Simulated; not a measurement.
# Ca3GeO, mode at q = (0, -0.5, -0.5) of 29.4i cm⁻¹, pattern of space group no. 127: energy from the parent against largest atomic shift, fitted and tested on a withheld row

System: Ca3GeO, mode at q = (0, -0.5, -0.5) of 29.4i cm⁻¹, pattern of space group no. 127, 6 Ca, 2 Ge and 2 O in the cell. Cell as run: a = 4.670, b = 6.604, c = 6.604 Å, angles 90.0, 90.0, 90.0°, 10 atoms. From the study “Ca3GeO (Pm-3m): a soft mode frozen in”.

Method: DFT PBEsol, scalar-relativistic, plane waves, PAW; PAW set soft_1. Settings shared by all rows: cutoff 420 eV, Methfessel-Paxton occupations, smearing width 0.2 eV. How so shallow a well moves with the k mesh was not tested. Of the 4 patterns followed to their end from this parent, this one ends 1.04 meV/atom above the lowest, R-3c. Another end point lies within 1 meV/atom; how such a difference moves with mesh and cutoff was not tested. Each path keeps the symmetry of its pattern, so a lower phase may lie along a pattern not tried.

Results; the value marked ? is withheld:

```tsv
largest atomic shift (Å)	energy from the parent (meV/atom)
0	0.00
0.04	-0.04
0.08	?
0.14	-0.31
0.22	-0.17
0.32	2.03
0.45	12.65
```

Fit the rows given and predict the energy from the parent at largest atomic shift = 0.08 Å.

**Law.** Measured from the parent, where it is zero, the energy is expanded in even powers of the amplitude, as for a mode whose two signs are alike. In symbols, E = c2 u² + c4 u⁴ + c6 u⁶, with energy from the parent in meV/atom.

**Fit.** Least squares on 5 rows gives c2 = -24.5103, c4 = 436.359 and c6 = -33.7288.

```tsv
largest atomic shift (Å)	computed	fit	computed − fit
0.04	-0.04	-0.038	-0.002
0.14	-0.31	-0.313	0.003
0.22	-0.17	-0.168	-0.002
0.32	2.03	2.029	0.001
0.45	12.65	12.650	0.000
```

The quadratic term is negative, so the parent is unstable along this mode; the fit's minimum lies at u = 0.168 Å, 0.345 meV/atom down.

**Prediction.** At largest atomic shift = 0.08 Å the law predicts -0.139 meV/atom. The computed value is -0.14 meV/atom, within one unit of its last digit of the prediction. The row lies between fitted rows, so this is an interpolation. The miss is of the size of the rounding of the printed values.

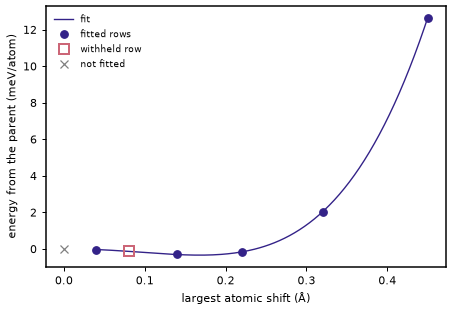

The rows, the fitted law and the withheld row.

Wall times in the study that this comes from, which may hold more runs than are used here (PBEsol, Ca3GeO, cutoff 420 eV), all on 4 threads of Intel Xeon Platinum 8488C (Sapphire Rapids), shared host:

| run | atoms | k-mesh | q-mesh | runs | wall time |
| --- | --- | --- | --- | --- | --- |
| SCF | 5 | 4×4×4 | – | 1 | 0.79 s |
| cell relaxation | 5 | 8×8×8 | – | 2 | 3.1 to 7.9 s each |
| DFPT phonons | 5 | 8×8×8 | – | 1 | 33 s |
| DFPT phonons | 5 | 8×8×8 | 4×4×4 | 3 | 12 to 13 min each |
| SCF | 5 | 8×8×8 | – | 2 | 1.6 s each |
| SCF | 10 | 8×8×8 | – | 21 | 5.1 to 19 s each |
| cell relaxation | 10 | 8×8×8 | – | 5 | 18 s to 1.8 min each |
| DFPT phonons | 10 | 8×8×8 | – | 1 | 23 min |
| cell relaxation | 10 | 9×9×9 | – | 1 | 27 s |
| SCF | 10 | 8×6×6 | – | 7 | 7.5 to 8.1 s each |

[Logs are printed without paths, hosts, clocks, repeated set-up lines and the standing remarks that a program may print on its own settings, such as how far it seeks lower states.]

[Hosts, paths, dates, database ids (printed as entryN), source tags and the programs' standing remarks are cut or masked in the printed files.]
